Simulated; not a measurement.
# CdNi3N (Pm-3m): a soft mode frozen in, part 2 of 3

Which phase does CdNi3N (Pm-3m) fall into along its unstable mode, and how much energy does it gain?

DFT PBEsol, scalar-relativistic, plane waves, PAW; PAW set soft_1.

So far, highest frequency on the path or at a solved wavevector (cm⁻¹): step 2 (phonons on a q mesh) 591. Also lowest frequency on the path (cm⁻¹): step 2 -58.1.

## Step 5: Energy along the mode, all amplitudes (two of the runs are shown above)

An imaginary frequency means negative curvature, so the energy should fall and then rise again as anharmonic terms take over.

This step gave:

```yaml
depth_at_the_lowest_point_sampled: 0.505 meV/atom
largest_atomic_shift_at_that_point: 0.04 Å
```

Energy from the parent against largest atomic shift:

```csv
largest atomic shift (Å),energy from the parent (meV/atom)
0.0000,0
0.0400,-0.505
0.0800,0.007
0.1400,9.23
```

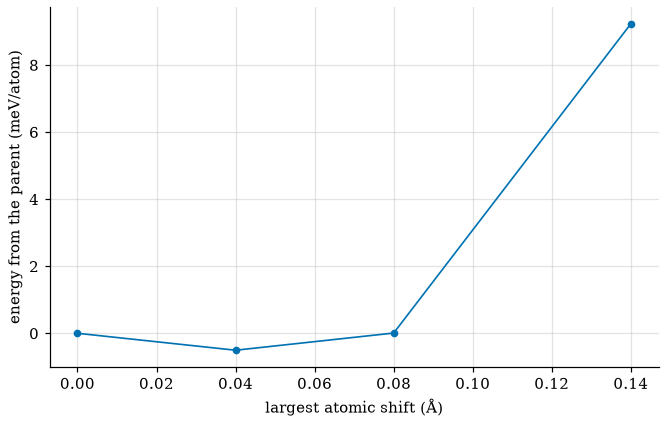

Energy from the parent against largest atomic shift.

Displacement at unit largest shift by atom:

```csv
atom,x (Å),y (Å),z (Å),size
Cd1,0.577,-0.577,-0.577,0.999
Cd2,-0.577,0.577,0.577,0.999
Ni3,0.000,-0.683,-0.683,0.966
Ni4,0.000,0.683,0.683,0.966
Ni5,0.683,0.000,-0.683,0.966
Ni6,-0.683,0.000,0.683,0.966
Ni7,-0.683,0.683,0.000,0.966
Ni8,0.683,-0.683,0.000,0.966
N9,0.000,0.000,0.000,0.000
N10,0.000,0.000,0.000,0.000
```

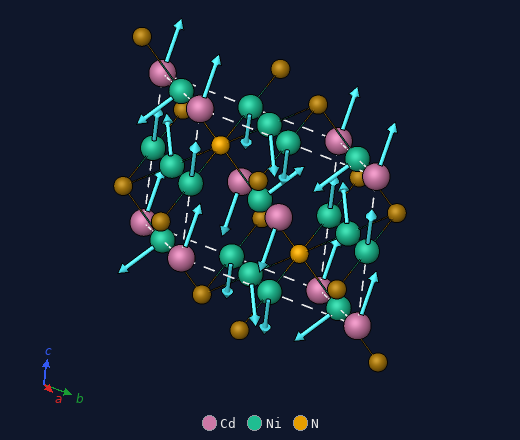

Displacement at unit largest shift as arrows, the longest 0.999 Å. Some periodic images of atoms are drawn too.

The lowest of the steps tried is at 0.04 Å, 0.505 meV/atom below the parent; the bottom of the well need not coincide with a step.

## Step 6: Relaxation from the frozen mode

Starting from the lowest point found, all atoms and the cell are let go, so that strain and other modes of the same symmetry can join in.

File input.yaml:

```yaml
crystal:
  lattice:
    - [3.7969817204, 3.7969817204, 0.0]
    - [3.7969817204, 0.0, 3.7969817204]
    - [3.7969817204, 0.0, -3.7969817204]
  atoms:
    - { symbol: Cd, position: [-0.0060822023, 0.0030411011, 0.0091233034] }
    - { symbol: Cd, position: [0.0060822023, 0.4969588989, 0.4908766966] }
    - { symbol: Ni, position: [0.4928057508, 0.0, 0.5071942492] }
    - { symbol: Ni, position: [0.5071942492, 0.5, -0.0071942492] }
    - { symbol: Ni, position: [0.0, 0.0, 0.5071942492] }
    - { symbol: Ni, position: [0.0, 0.5, -0.0071942492] }
    - { symbol: Ni, position: [0.5071942492, -0.0071942492, 0.9928057508] }
    - { symbol: Ni, position: [0.4928057508, 0.5071942492, 0.5071942492] }
    - { symbol: "N", position: [0.5, 0.25, 0.75] }
    - { symbol: "N", position: [0.5, 0.75, 0.25] }
kpoints:
  mp_grid: { grid: [10, 10, 10] }
hamiltonian:
  xc: pbesol
  pseudopotentials: { kind: paw, paw: { folder: soft_1 }, xc_functional: pbe }
scf:
  occupations: { method: methfessel_paxton, width: 0.2 }
output:
  forces: true
  stress: true
  eigenvalues: true
relax:
  adjacent_minimum: "off"
  f_tol: 0.002
  max_steps: 120
  cell: { stress_tol: 0.03 }
```

On the command line:

```bash
dft run input.yaml --threads 4 --pin off --max-ram 10240MiB --backend cpu --events-out ev --progress --plain --runs-dir out
```

Numbers of over 12 decimals in the logs are rounded to 6 here.

What it wrote:

```text
[...]
Crystal: 10 atoms, lattice volume = 109.483 Å³
Basis set: ecut = 420 eV, 2109 PW (Γ), exchange–correlation on 72×72×72 points (8 copies of the dense FFT grid, shifted against one another)
Bands: 95, of which v1, the nominal top of the filled ones, is band 79 counted from 1 (78 counted from 0)
Symmetry: 12 space group operations
[...]
k-points: 116 of 1000
[...]
SCF iter   1: F=—  HF=-51958.782596 eV  |F-HF|=—  |Δ(HF+E_count)|=         —  Δρ=1.12e-1  dr2=1.05e1  ethr=3.10e-3  ⟨swp⟩=5.0  Hψ=33110  notcnv=0  defer=86
[...]
SCF iter  10: F=-51956.566308 eV  HF=-51956.566308 eV  |F-HF|=9.46e-9  |Δ(HF+E_count)|=   8.88e-8  S|Δr|=    0.00e0  Δρ=2.98e-6  dr2=1.03e-8  ethr=6.33e-11  ⟨swp⟩=10.0  Hψ=50028  notcnv=0
SCF 1 converged in 10 iterations: F = -51956.566308 eV  dr2 = 1.03e-8
[...]
relax step   1: F+E_penalty+E_count = -51956.56630834 eV  Δ(F+E_penalty+E_count) = +0.000e0 eV  max|allowed force component| = 3.208e-2 eV/Å  Δτ_max = 0.0000 Å  P = -0.011 GPa  Ω = 109.483 Å³  (10 SCF iters, dr2 threshold 1.00e-7 eV, accepted)
Crystal: 10 atoms, lattice volume = 109.477 Å³
[...]
iter 1 solved again at ethr=1.65e-8 eV; its pass at ethr=3.10e-3 eV (dr2=2.61e-5 eV) is discarded
[...]
SCF iter   5: F=-51956.566723 eV  HF=-51956.566723 eV  |F-HF|=4.29e-9  |Δ(HF+E_count)|=   2.21e-8  S|Δr|=    0.00e0  Δρ=2.30e-6  dr2=6.73e-9  ethr=4.07e-11  ⟨swp⟩=4.1  Hψ=34397  notcnv=0
SCF 2 converged in 5 iterations: F = -51956.566723 eV  dr2 = 6.73e-9
[...]
relax step   2: F+E_penalty+E_count = -51956.56672328 eV  Δ(F+E_penalty+E_count) = -4.149e-4 eV  max|allowed force component| = 8.980e-3 eV/Å  Δτ_max = 0.0054 Å  P = -0.008 GPa  Ω = 109.477 Å³  energy of the carried Pulay correction = +5.490e-6 eV  (5 SCF iters, dr2 threshold 6.43e-8 eV, accepted)
Crystal: 10 atoms, lattice volume = 109.469 Å³
[...]
SCF iter   6: F=-51956.566964 eV  HF=-51956.566964 eV  |F-HF|=1.04e-9  |Δ(HF+E_count)|=   4.83e-9  S|Δr|=    0.00e0  Δρ=1.71e-6  dr2=1.70e-9  ethr=3.19e-12  ⟨swp⟩=4.6  Hψ=40541  notcnv=0
the search or the solves at the SCF's close seem to have found levels that the self-consistency loop had missed (the run counts 1). By its estimate they hold under 1e-12 electrons; where the run keeps them, the occupations were computed again with them
SCF 3 converged in 6 iterations: F = -51956.566964 eV  dr2 = 1.70e-9
relax step   3: F+E_penalty+E_count = -51956.56696390 eV  Δ(F+E_penalty+E_count) = -2.406e-4 eV  max|allowed force component| = 1.367e-2 eV/Å  Δτ_max = 0.0049 Å  P = +0.004 GPa  Ω = 109.469 Å³  energy of the carried Pulay correction = +1.382e-5 eV  (6 SCF iters, dr2 threshold 5.04e-9 eV, accepted)
[...]
relax step   4: F+E_penalty+E_count = -51956.56731419 eV  Δ(F+E_penalty+E_count) = -3.503e-4 eV  max|allowed force component| = 1.322e-2 eV/Å  Δτ_max = 0.0079 Å  P = +0.023 GPa  Ω = 109.458 Å³  energy of the carried Pulay correction = +2.562e-5 eV  (7 SCF iters, dr2 threshold 1.17e-8 eV, accepted)
[...]
relax step   5: F+E_penalty+E_count = -51956.56747596 eV  Δ(F+E_penalty+E_count) = -1.618e-4 eV  max|allowed force component| = 8.146e-3 eV/Å  Δτ_max = 0.0048 Å  P = +0.015 GPa  Ω = 109.462 Å³  energy of the carried Pulay correction = +2.145e-5 eV  (7 SCF iters, dr2 threshold 1.09e-8 eV, accepted)
[...]
relax step   6: F+E_penalty+E_count = -51956.56749199 eV  Δ(F+E_penalty+E_count) = -1.603e-5 eV  max|allowed force component| = 1.387e-3 eV/Å  Δτ_max = 0.0015 Å  P = +0.002 GPa  Ω = 109.470 Å³  energy of the carried Pulay correction = +1.339e-5 eV  (5 SCF iters, dr2 threshold 4.15e-9 eV, accepted)
[...]
SCF iter   1: F=—  HF=-51956.567471 eV  |F-HF|=—  |Δ(HF+E_count)|=         —  Δρ=2.82e-6  dr2=2.13e-9  ethr=5.07e-8  ⟨swp⟩=3.1  Hψ=66092  notcnv=0
eigensolver tolerance schedule: the retry pair's looser diagonalisation over-reported the residual by 37542.63 of it (diagonalisation noise at 1.59 of the residual, at the tolerance the schedule requests for it); recorded, not acted on — ethr = c·dr2/N_el stays at c = 1.0e-1
SCF iter   2: F=—  HF=-51956.567464 eV  |F-HF|=—  |Δ(HF+E_count)|=   6.72e-6  S|Δr|=    0.00e0  Δρ=1.44e-6  dr2=7.02e-10  ethr=1.35e-12  ⟨swp⟩=3.9  Hψ=30314  notcnv=0
[...]
SCF iter   5: F=-51956.567464 eV  HF=-51956.567464 eV  |F-HF|=2.18e-11  |Δ(HF+E_count)|=  7.28e-12  S|Δr|=    0.00e0  Δρ=7.98e-8  dr2=6.45e-12  ethr=1.00e-12  ⟨swp⟩=4.8  Hψ=41372  notcnv=0
SCF 7 converged in 5 iterations: F = -51956.567464 eV  dr2 = 6.45e-12
relax step   7: F+E_penalty+E_count = -51956.56746402 eV  Δ(F+E_penalty+E_count) = +2.797e-5 eV  max|allowed force component| = 1.380e-3 eV/Å  Δτ_max = 0.0000 Å  P = +0.002 GPa  Ω = 109.470 Å³  stress off target by 3.94e-3 GPa  SCF on the basis re-selected at this cell (its energy is not comparable with the rows above)  (5 SCF iters)
basis re-selected at this cell: Δ(F+E_penalty+E_count) = +2.797e-5 eV, ΔP = -0.000 GPa vs the last step (what re-selecting the basis moved, of the pressure what is left beyond the Pulay correction that the steps carried, after the strain that the cell walked since its last selection, with what the two solves' SCF thresholds leave and, on support functions, any second-order correction that the steps lacked; it is no m [...]
SCF converged after 5 iterations
[...]
Free energy (F): -51956.567464 eV
[...]
Internal energy: -51956.593086 eV  (E = F + TS)
E sigma→0 (E₀):  -51956.573870 eV
Entropy (-TS):   0.025622 eV (2.562 meV/atom)
Fermi energy:    18.026664 eV
[...]
--- Forces (eV/Å), atoms counted from 1 ---
  atom   1  Cd    -0.00138020     0.00138020     0.00138020
  atom   2  Cd     0.00138020    -0.00138020    -0.00138020
  atom   3  Ni    -0.00000609    -0.00057639    -0.00057639
  atom   4  Ni     0.00000609     0.00057639     0.00057639
  atom   5  Ni     0.00057639     0.00000609    -0.00057639
  atom   6  Ni    -0.00057639    -0.00000609     0.00057639
  atom   7  Ni    -0.00057639     0.00057639    -0.00000609
  atom   8  Ni     0.00057639    -0.00057639     0.00000609
  atom   9  N     -0.00000000     0.00000000     0.00000000
  atom  10  N      0.00000000     0.00000000    -0.00000000
  max |Σ_I F_I| component: 5.96e-18 eV/Å
--- Stress (GPa, compression-positive) ---
        0.002209       0.001728       0.001728
        0.001728       0.002209      -0.001728
        0.001728      -0.001728       0.002209
  P = ⅓ Tr σ = 0.0022 GPa (0.022 kbar)
--- Band table (eV; the first three rows and the last of 116) ---
  k-point 0: bands = [... 75 lower, 17.3937, 17.3972, 17.3972, 17.4147, 17.6051, 19.0693, 19.0953, 19.0953, ... 12 higher]
  k-point 1: bands = [... 75 lower, 17.3819, 17.4179, 17.5654, 17.5654, 17.5811, 19.1441, 19.1441, 19.2785, ... 12 higher]
  k-point 2: bands = [... 75 lower, 17.4666, 17.4666, 17.5356, 17.8916, 17.8916, 19.3323, 19.3323, 19.5959, ... 12 higher]
  k-point 115: bands = [... 75 lower, 17.1163, 17.6879, 17.7330, 17.7927, 18.1439, 19.3622, 19.4952, 20.6549, ... 12 higher]
--- Relaxed structure (6 steps of the walk, 6 accepted, 1 SCFs on fresh bases) ---
  F+E_penalty+E_count = -51956.56746402 eV   max|allowed force component| = 1.380e-3 eV/Å   (the final SCF, on the basis selected at the relaxed cell)
  cell:  # Å, volume = 109.4696 Å³
    - [3.795480, 3.795480, -2.168404344971009e-19]
    - [3.795480, 0.0, 3.795480]
    - [3.798181, -0.00270123, -3.798181]
  atoms:
    - { symbol: Cd, position: [-0.0093429, 0.00467145, 0.014014] }
    - { symbol: Cd, position: [0.0093429, 0.495329, 0.485986] }
    - { symbol: Ni, position: [0.490512, 2.2804581361057785e-6, 0.509490] }
    - { symbol: Ni, position: [0.509488, 0.499998, -0.00949029] }
    - { symbol: Ni, position: [-4.560916271882231e-6, 2.2804581359947562e-6, 0.509490] }
    - { symbol: Ni, position: [4.560916271882285e-6, 0.499998, -0.00949029] }
    - { symbol: Ni, position: [0.509488, -0.00948573, 0.990510] }
    - { symbol: Ni, position: [0.490512, 0.509486, 0.509490] }
    - { symbol: N, position: [0.5, 0.250000, 0.750000] }
    - { symbol: N, position: [0.5, 0.750000, 0.250000] }
```

Wall time 2.2 min (4 threads of Arm Neoverse V2, shared host); peak memory 1.2 GiB; 8.6 min of CPU time.

Step by step:

```csv
step,energy less that of the first step (eV),largest force component (eV/Å),pressure (GPa),volume (Å³)
1,0.0000,0.0321,-0.01,109.48
2,-0.0004,0.0090,-0.01,109.48
3,-0.0007,0.0137,0.00,109.47
4,-0.0010,0.0132,0.02,109.46
5,-0.0012,0.0081,0.02,109.46
6,-0.0012,0.0014,0.00,109.47
7*,-0.0012,0.0014,0.00,109.47
```

Relaxation steps marked * repeat the geometry before them on a plane-wave basis chosen anew for their cell, so energy and pressure can jump there.

Forces are held to the 12 operations that the run works with; a distortion that breaks them can't arise in this run.

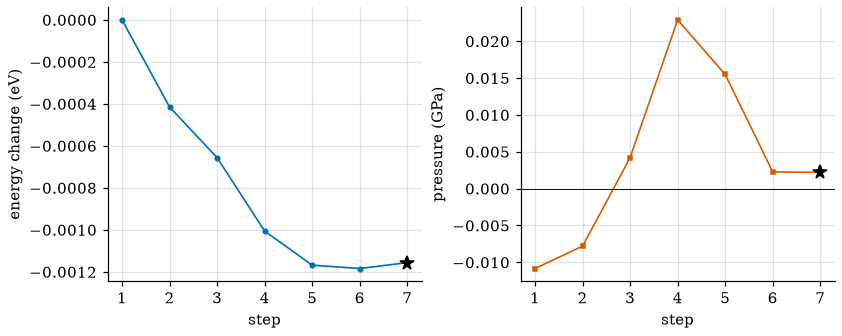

Energy and pressure along the relaxation. Stars mark steps on a basis chosen anew.

```csv
"conventional cell, symmetrised",before,after,change
a (Å),5.370,5.368,-0.0 %
b (Å),5.370,5.368,-0.0 %
c (Å),13.153,13.162,+0.1 %
volume (Å³/atom),10.95,10.95,-0.0 %
```

The atoms that moved most (Å, as changes of fractional coordinates times the final cell):

```csv
atom,dx,dy,dz,length
Cd2,-0.012,0.012,0.012,0.021
Cd1,0.012,-0.012,-0.012,0.021
Ni4,0.000,0.009,0.009,0.012
Ni6,-0.009,0.000,0.009,0.012
Ni8,0.009,-0.009,0.000,0.012
Ni7,-0.009,0.009,0.000,0.012
Ni3,0.000,-0.009,-0.009,0.012
Ni5,0.009,0.000,-0.009,0.012
```

Numbers from this step:

```
pressure : 0.002209 GPa
```

The distorted start has space group R-3m; the relaxation ends in R-3m.

## Step 7: The new phase in its own primitive cell

The relaxed structure is symmetrised, reduced to its primitive cell and relaxed tightly, as its phonons need.

File input.yaml:

```yaml
crystal:
  lattice:
    - [2.6838094574, 1.5494981127, 4.3873211612]
    - [-2.6838094574, 1.5494981127, 4.3873211612]
    - [0.0, -3.0989962253, 4.3873211612]
  atoms:
    - { symbol: Cd, position: [0.7453285492, 0.7453285492, 0.7453285492] }
    - { symbol: Cd, position: [0.2546714508, 0.2546714508, 0.2546714508] }
    - { symbol: Ni, position: [0.2405142736, 0.7499977195, 0.7499977195] }
    - { symbol: Ni, position: [0.7594857264, 0.2500022805, 0.2500022805] }
    - { symbol: Ni, position: [0.7499977195, 0.7499977195, 0.2405142736] }
    - { symbol: Ni, position: [0.2500022805, 0.2500022805, 0.7594857264] }
    - { symbol: Ni, position: [0.2500022805, 0.7594857264, 0.2500022805] }
    - { symbol: Ni, position: [0.7499977195, 0.2405142736, 0.7499977195] }
    - { symbol: "N", position: [0.5, 0.5, 0.5] }
    - { symbol: "N", position: [0.0, 0.0, 0.0] }
kpoints:
  mp_grid: { grid: [9, 9, 9] }
hamiltonian:
  xc: pbesol
  pseudopotentials: { kind: paw, paw: { folder: soft_1 }, xc_functional: pbe }
scf:
  occupations: { method: methfessel_paxton, width: 0.2 }
output:
  forces: true
  stress: true
  eigenvalues: true
relax:
  adjacent_minimum: "off"
  f_tol: 0.001
  max_steps: 60
  cell: { stress_tol: 0.01 }
```

What it wrote:

```text
[...]
Crystal: 10 atoms, lattice volume = 109.470 Å³
Basis set: ecut = 420 eV, 2109 PW (Γ), exchange–correlation on 72×72×72 points (8 copies of the dense FFT grid, shifted against one another)
Bands: 95, of which v1, the nominal top of the filled ones, is band 79 counted from 1 (78 counted from 0)
Symmetry: 12 space group operations
[...]
k-points: 85 of 729
[...]
- { symbol: Ni, position: [0.240509, 0.749998, 0.749998] }
    - { symbol: Ni, position: [0.759491, 0.250002, 0.250002] }
    - { symbol: Ni, position: [0.749998, 0.749998, 0.240509] }
    - { symbol: Ni, position: [0.250002, 0.250002, 0.759491] }
    - { symbol: Ni, position: [0.250002, 0.759491, 0.250002] }
    - { symbol: Ni, position: [0.749998, 0.240509, 0.749998] }
    - { symbol: N, position: [0.5, 0.5, 0.5] }
    - { symbol: N, position: [0, 0, 0] }
[key lines of the parts left out:]
SCF converged after 5 iterations
Free energy (F): -51956.566610 eV
Fermi energy:    18.025378 eV
P = ⅓ Tr σ = 0.0021 GPa (0.021 kbar)
```

Elapsed: 44 s, on 4 threads; peak memory 1 GiB.

Little changed from the start: no atom moved by 0.005 Å and no cell edge by 0.1 %.

This step gave:

```yaml
pressure: 0.002082 GPa
```

The largest force component left is 0.47 meV/Å and the pressure is 0.002 GPa, within the tolerances set. The cell now holds 10.95 Å³/atom.

(Part 2 of 3 ends here.)

[Logs are printed without paths, hosts, clocks, repeated set-up lines and the standing remarks that a program may print on its own settings, such as how far it seeks lower states.]

[Hosts, paths, dates, database ids (printed as entryN), source tags and the programs' standing remarks are cut or masked in the printed files.]
